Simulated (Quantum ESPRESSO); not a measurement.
# Atomic motion in the optical modes of PtSe₂

Sudovikovite (PtSe₂, space group P3̄m1, No. 164). The arrows show how the atoms move in three of the vibrations at the zone centre; half a period later all arrows turn round. Modes computed with LDA in Quantum ESPRESSO by linear response (a plane-wave cutoff of 544 eV and 12 × 12 × 8 k-points), at the computed lattice constants.

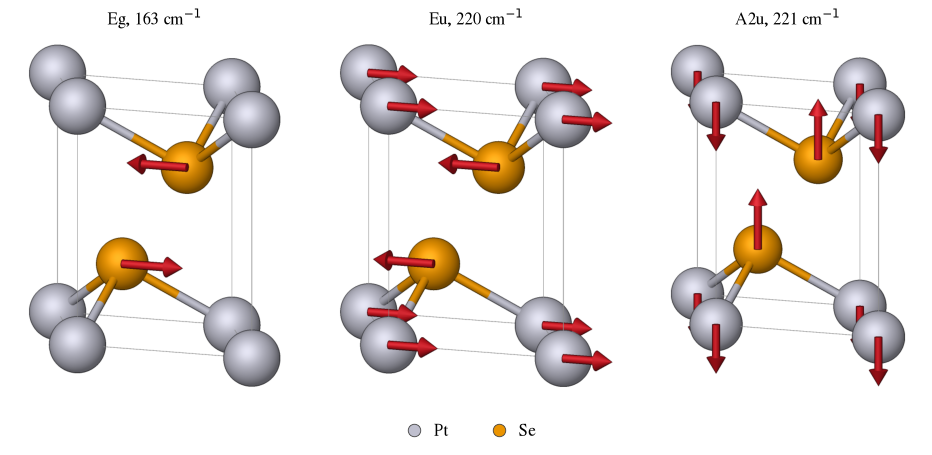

- The Eg mode at 163 cm⁻¹ is twofold, so the motion can also point elsewhere; in it the Pt atom stays at rest and the Se atoms move.
- The Eu mode at 220 cm⁻¹ is twofold, so the motion can also point elsewhere; in it Se has 55 % of the kinetic energy.
- The A2u mode at 221 cm⁻¹: Se has 55 % of the kinetic energy.

Wall times in the study that this comes from, which may hold more runs than are used here (LDA, PtSe2, 3 atoms, k-mesh 12×12×8, cutoff 40 Ry), all on 8 MPI ranks of Arm Neoverse V1, shared host:

| program | run | wall time |
| --- | --- | --- |
| Quantum ESPRESSO's pw.x | SCF | 13 s |
| Quantum ESPRESSO's ph.x | phonons by linear response | 4.1 min |

Each time is that of one step. Some steps read the files of earlier runs, which need not all be listed here.

[This study's Quantum ESPRESSO runs used version 7.5.]
